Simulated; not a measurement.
# C₃H₁₂BNSi: single points with varied inputs

How do the results and run time of C₃H₁₂BNSi respond when the settings are drawn wide?

Method: the settings change from run to run; program: unnamed code, Gaussian basis.

1 further run of the same task is left out (it didn't finish). Runs told in other sessions of the task aren't counted.

**1. The relaxed structure**

The geometry comes from an earlier relaxation with PBE0-D4 in a triple-zeta def2 set; it is a stationary point, not always the lowest conformer.

SMILES `BN(C)[SiH](C)C`, 18 atoms, charge 0, spin multiplicity 1.

Atoms are counted from 1 here; the program's logs count them from 0.

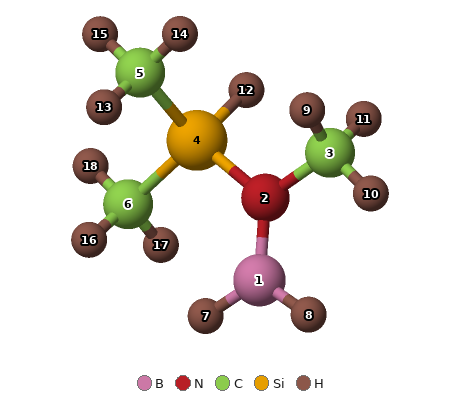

The structure; boron pink, nitrogen red, carbon green, silicon amber, hydrogen brown; atoms are numbered from 1 in the order of the file.

Geometry (Å):

```xyz
18
C3H12BNSi
B    -0.97309   -0.06678    1.85660
N    -0.03122   -0.50425    0.92843
C     1.10306   -1.32349    1.33963
Si   -0.09240   -0.11452   -0.79048
C     1.34310    0.99462   -1.23596
C    -1.71308    0.66376   -1.26592
H    -1.89289    0.61164    1.49957
H    -0.85108   -0.37553    3.01059
H     2.05259   -0.80542    1.17146
H     1.02599   -1.55608    2.40201
H     1.13304   -2.26277    0.77817
H     0.07709   -1.41332   -1.50787
H     1.26908    1.95168   -0.71276
H     2.30305    0.54082   -0.97944
H     1.35027    1.19583   -2.31064
H    -1.84760    1.63851   -0.79303
H    -2.55847    0.03180   -0.98798
H    -1.73513    0.80500   -2.35038
```

**2. HF/ANO-RCC-VTZP**

This run has atoms shaken by 0.08 Å, the search for lower states set to off.

The input, in.yaml:

```yaml
crystal:
  periodic: [false, false, false]
  atoms:
    - {symbol: B, position_ang: [-0.998191, -0.048749, 1.828940]}
    - {symbol: N, position_ang: [-0.092334, -0.465108, 1.009909]}
    - {symbol: C, position_ang: [1.112561, -1.378649, 1.364687]}
    - {symbol: Si, position_ang: [-0.092667, -0.250044, -0.942905]}
    - {symbol: C, position_ang: [1.394752, 0.928896, -1.259376]}
    - {symbol: C, position_ang: [-1.701768, 0.535418, -1.186962]}
    - {symbol: H, position_ang: [-1.845906, 0.692179, 1.609983]}
    - {symbol: H, position_ang: [-0.935492, -0.413560, 2.981798]}
    - {symbol: H, position_ang: [2.003640, -0.907823, 1.291017]}
    - {symbol: H, position_ang: [0.969244, -1.583316, 2.528619]}
    - {symbol: H, position_ang: [1.148011, -2.343430, 0.863862]}
    - {symbol: H, position_ang: [0.121076, -1.479047, -1.647660]}
    - {symbol: H, position_ang: [1.327282, 1.990146, -0.613406]}
    - {symbol: H, position_ang: [2.276984, 0.424475, -1.118077]}
    - {symbol: H, position_ang: [1.251729, 1.167846, -2.324919]}
    - {symbol: H, position_ang: [-1.826625, 1.527267, -0.751350]}
    - {symbol: H, position_ang: [-2.535862, 0.022902, -1.044887]}
    - {symbol: H, position_ang: [-1.768108, 0.831285, -2.304742]}
basis:
  gaussian: {orbitals: ANO-RCC-VTZP}
hamiltonian: {xc: {name: HF}}
scf: {lower_state_search: off}
```

Started as:

```console
> dft run in.yaml --threads 4 --pin off --events-out ev --progress --plain --max-ram 11315MiB
```

What it wrote:

```text
Functional definition: HF
  name "HF"
  cite "Fock, Z. Phys. 61, 126 (1930) doi:10.1007/BF01340294"
  parent pbe
  exchange = exact_x
  correlation = 0
these checks for a lower state are left out or cut short: stability, starts, cluster_reference, orbital_swaps, neighbouring_geometries, increment
2703 factors; their error is unknown
mean field evaluation 1: about -13311.8451 eV, gradient 4.6e1 eV
mean field evaluation 2: about -13316.3594 eV, gradient 2.2e1 eV
mean field evaluation 4: about -13317.5197 eV, gradient 1.8e0 eV
mean field evaluation 8: about -13317.5294 eV, gradient 6.8e-2 eV
mean field -13317.91425753 eV, -489.4243217577 hartree, gradient 9.2e-6 eV, S^2 0.000000; 0 other end points of the search recorded, 0 dependent functions left out
reference -13317.91425753 eV, -489.4243217577 hartree; 28, 28 occupied and 324, 324 virtual orbitals, 2703 factors
Total energy: -13317.91425753 eV, -489.4243217577 hartree
Relativity: scalar
Checks for a lower state left out: stability, starts, cluster_reference, orbital_swaps, neighbouring_geometries, increment
```

Run time: 6 s. Hardware: 4 threads of Arm Neoverse V2, shared host; peak memory 1.3 GiB.

**3. SPW92/aug-cc-pVDZ**

Options: density fitting with def2-universal-jkfit, the search for lower states set to light.

The input, in.yaml:

```yaml
crystal:
  periodic: [false, false, false]
  atoms:
    - {symbol: B, position_ang: [-0.973092, -0.066783, 1.856600]}
    - {symbol: N, position_ang: [-0.031222, -0.504254, 0.928429]}
    - {symbol: C, position_ang: [1.103063, -1.323492, 1.339630]}
    - {symbol: Si, position_ang: [-0.092404, -0.114521, -0.790475]}
    - {symbol: C, position_ang: [1.343096, 0.994622, -1.235960]}
    - {symbol: C, position_ang: [-1.713080, 0.663763, -1.265919]}
    - {symbol: H, position_ang: [-1.892892, 0.611642, 1.499566]}
    - {symbol: H, position_ang: [-0.851079, -0.375532, 3.010587]}
    - {symbol: H, position_ang: [2.052586, -0.805417, 1.171459]}
    - {symbol: H, position_ang: [1.025992, -1.556084, 2.402007]}
    - {symbol: H, position_ang: [1.133039, -2.262768, 0.778170]}
    - {symbol: H, position_ang: [0.077093, -1.413324, -1.507865]}
    - {symbol: H, position_ang: [1.269084, 1.951683, -0.712762]}
    - {symbol: H, position_ang: [2.303045, 0.540824, -0.979444]}
    - {symbol: H, position_ang: [1.350269, 1.195831, -2.310638]}
    - {symbol: H, position_ang: [-1.847599, 1.638509, -0.793032]}
    - {symbol: H, position_ang: [-2.558466, 0.031798, -0.987976]}
    - {symbol: H, position_ang: [-1.735134, 0.805002, -2.350379]}
basis:
  gaussian: {orbitals: aug-cc-pVDZ, fitting: {mean_field: def2-universal-jkfit}}
hamiltonian: {xc: {name: SPW92}}
scf: {lower_state_search: light}
output: {forces: true}
```

The command is unchanged.

What it wrote:

```text
Functional definition: SPW92
  name "SPW92"
  cite "Dirac, Proc. Camb. Phil. Soc. 26, 376 (1930) doi:10.1017/S0305004100016108"
  cite "Slater, Phys. Rev. 81, 385 (1951) doi:10.1103/PhysRev.81.385"
  cite "Perdew & Wang, Phys. Rev. B 45, 13244 (1992) doi:10.1103/PhysRevB.45.13244"
  exchange = slater_x
  correlation = pw_c
721 factors; integrals over basis functions are off by at most 2.8e-1 eV
mean field evaluation 1: about -13239.2482 eV, gradient 1.1e2 eV
mean field evaluation 2: about -13163.7350 eV, gradient 1.9e2 eV
mean field evaluation 4: about -13268.0338 eV, gradient 2.1e1 eV
mean field evaluation 8: about -13269.0256 eV, gradient 3.2e-1 eV
mean field evaluation 16: about -13269.0259 eV, gradient 9.3e-5 eV
mean field -13269.02587757 eV, -487.6277069318 hartree, gradient 2.9e-5 eV, S^2 0.000000; 0 other end points of the search recorded, 0 dependent functions left out
the calculation of the forces begins
reference -13269.02602622 eV, -487.6277123949 hartree; 28, 28 occupied and 222, 222 virtual orbitals, 721 factors
Total energy: -13269.02602622 eV, -487.6277123949 hartree
Atom 0 at    -0.973092    -0.066783     1.856600 Å, force     0.174490    -0.069998    -0.260022 eV/Å
Atom 1 at    -0.031222    -0.504254     0.928429 Å, force     0.112748    -0.216012     0.672628 eV/Å
Atom 2 at     1.103063    -1.323492     1.339630 Å, force    -0.511585     0.383590    -0.254758 eV/Å
Atom 3 at    -0.092404    -0.114521    -0.790475 Å, force    -0.099299     0.423078    -0.412641 eV/Å
Atom 4 at     1.343096     0.994622    -1.235960 Å, force    -0.349030    -0.290111     0.148990 eV/Å
Atom 5 at    -1.713080     0.663763    -1.265919 Å, force     0.415512    -0.207510     0.152377 eV/Å
Atom 6 at    -1.892892     0.611642     1.499566 Å, force    -0.298214     0.227351    -0.188747 eV/Å
Atom 7 at    -0.851079    -0.375532     3.010587 Å, force     0.101537    -0.137158     0.349941 eV/Å
Atom 8 at     2.052586    -0.805417     1.171459 Å, force     0.488845     0.283007    -0.110470 eV/Å
Atom 9 at     1.025992    -1.556084     2.402007 Å, force    -0.069102    -0.099835     0.568481 eV/Å
Atom 10 at     1.133039    -2.262768     0.778170 Å, force     0.010484    -0.468654    -0.309889 eV/Å
Atom 11 at     0.077093    -1.413324    -1.507865 Å, force     0.057470    -0.355006    -0.142777 eV/Å
Atom 12 at     1.269084     1.951683    -0.712762 Å, force    -0.050048     0.458563     0.259819 eV/Å
Atom 13 at     2.303045     0.540824    -0.979444 Å, force     0.471252    -0.240063     0.132774 eV/Å
Atom 14 at     1.350269     1.195831    -2.310638 Å, force    -0.008401     0.084195    -0.513212 eV/Å
Atom 15 at    -1.847599     1.638509    -0.793032 Å, force    -0.052432     0.479559     0.261408 eV/Å
Atom 16 at    -2.558466     0.031798    -0.987976 Å, force    -0.403211    -0.318433     0.157272 eV/Å
Atom 17 at    -1.735134     0.805002    -2.350379 Å, force     0.008984     0.063436    -0.511175 eV/Å
Dipole moment:     0.244939     0.012515    -0.256724 e Å
```

It took 2 s on 4 threads of Arm Neoverse V2, shared host.

Largest force 0.715 eV/Å, dipole 1.71 D.

**4. PBE0/x2c-TZVPPall**

Set apart from the defaults: D3(BJ) with three-body dispersion.

Changes to in.yaml since step 3:

```diff
@@ -22,5 +22,3 @@
 basis:
-  gaussian: {orbitals: aug-cc-pVDZ, fitting: {mean_field: def2-universal-jkfit}}
-hamiltonian: {xc: {name: SPW92}}
-scf: {lower_state_search: light}
-output: {forces: true}
+  gaussian: {orbitals: x2c-TZVPPall}
+hamiltonian: {xc: {name: PBE0}, dispersion: d3bjatm}
```

Launched as before.

What it wrote:

```text
Functional definition: PBE0
  name "PBE0"
  cite "Adamo & Barone, J. Chem. Phys. 110, 6158 (1999) doi:10.1063/1.478522"
  cite "Perdew, Burke & Ernzerhof, Phys. Rev. Lett. 77, 3865 (1996) doi:10.1103/PhysRevLett.77.3865"
  parent pbe
  parameter a = 0.25
  parameter kappa = 0.804
  parameter beta = 0.06672455060314922
  exchange = (1 - a)*pbe_x(kappa = kappa, mu = beta*pi^2/3) + a*exact_x
  correlation = pbe_c(beta = beta)
1875 factors; their error is unknown
mean field evaluation 1: about -13348.9395 eV, gradient 8.2e1 eV
mean field evaluation 2: about -13339.4828 eV, gradient 1.0e2 eV
mean field evaluation 4: about -13363.5341 eV, gradient 5.2e0 eV
mean field evaluation 8: about -13363.5909 eV, gradient 4.8e-2 eV
mean field evaluation 16: about -13363.5929 eV, gradient 5.0e-5 eV
mean field -13363.59289106 eV, -491.1029805778 hartree, gradient 5.0e-5 eV, S^2 0.000000; 0 other end points of the search recorded, 0 dependent functions left out
reference -13363.59293201 eV, -491.1029820827 hartree; 28, 28 occupied and 337, 337 virtual orbitals, 1875 factors
Total energy: -13363.96877230 eV, -491.1167939585 hartree
Relativity: scalar
```

Run time: 5 s. Hardware: 4 threads of Arm Neoverse V2, shared host; peak memory 0.98 GiB.

**5. r2SCAN/aug-cc-pVDZ**

Set apart from the defaults: charge +1, multiplicity 2, finite nuclei, D3(BJ) dispersion, high accuracy, the search for lower states set to off.

Changes to in.yaml since step 4:

```diff
@@ -22,3 +22,8 @@
 basis:
-  gaussian: {orbitals: x2c-TZVPPall}
-hamiltonian: {xc: {name: PBE0}, dispersion: d3bjatm}
+  gaussian: {orbitals: aug-cc-pVDZ, nuclear_model: gaussian}
+total_charge: 1
+magnetization: {spin_polarized: true, initial_magnetization: 1}
+hamiltonian: {xc: {name: r2SCAN}, dispersion: d3bj}
+accuracy: high
+scf: {lower_state_search: off}
+output: {forces: true}
```

Launched as before.

What it wrote (excerpt; [...] marks lines left out):

```text
Warning: the engine holds no damping parameters fitted to this dispersion correction and functional, so the run takes those fitted to r2scan beside the three-body term, which d3bj leaves out (hamiltonian.dispersion, under Limitations)
Functional definition: r2SCAN
  name "r2SCAN"
  cite "Furness, Kaplan, Ning, Perdew & Sun, J. Phys. Chem. Lett. 11, 8208 (2020) doi:10.1021/acs.jpclett.0c02405"
  cite "Furness, Kaplan, Ning, Perdew & Sun, J. Phys. Chem. Lett. 11, 9248 (2020) doi:10.1021/acs.jpclett.0c03077"
  parent r2scan
[...]
4914 factors; integrals over basis functions are off by at most 3.8e-9 eV
[...]
mean field -13339.43806216 eV, -490.2153069884 hartree, gradient 2.9e-8 eV, S^2 0.756484; 0 other end points of the search recorded, 0 dependent functions left out
[...]
reference -13339.43807500 eV, -490.2153074604 hartree; 28, 27 occupied and 222, 223 virtual orbitals, 4914 factors
Total energy: -13339.56719189 eV, -490.2200524185 hartree
[...]
Atom 8 at     2.052586    -0.805417     1.171459 Å, force     0.273561     0.215098    -0.252251 eV/Å
Atom 9 at     1.025992    -1.556084     2.402007 Å, force    -0.009623     0.000358     0.170440 eV/Å
Atom 10 at     1.133039    -2.262768     0.778170 Å, force     0.054934    -0.140196    -0.335926 eV/Å
Atom 11 at     0.077093    -1.413324    -1.507865 Å, force     0.291400    -0.257848     0.138674 eV/Å
Atom 12 at     1.269084     1.951683    -0.712762 Å, force    -0.183600     0.142120     0.162530 eV/Å
Atom 13 at     2.303045     0.540824    -0.979444 Å, force     0.132143    -0.256479     0.111666 eV/Å
Atom 14 at     1.350269     1.195831    -2.310638 Å, force    -0.335233    -0.170413    -0.235589 eV/Å
Atom 15 at    -1.847599     1.638509    -0.793032 Å, force    -0.073235     0.227676     0.042592 eV/Å
Atom 16 at    -2.558466     0.031798    -0.987976 Å, force    -0.174520    -0.158414     0.041469 eV/Å
Atom 17 at    -1.735134     0.805002    -2.350379 Å, force     0.068457    -0.001678    -0.193688 eV/Å
Dipole moment:     0.360902    -0.129837     0.111637 e Å
Checks for a lower state left out: stability, starts, cluster_reference, orbital_swaps, neighbouring_geometries, increment
```

It took 40 s on 4 threads of Arm Neoverse V2, shared host; peak memory 1.7 GiB.

Largest force 3.631 eV/Å, ⟨S²⟩ 0.756.

(Continued in part 2 of 2.)
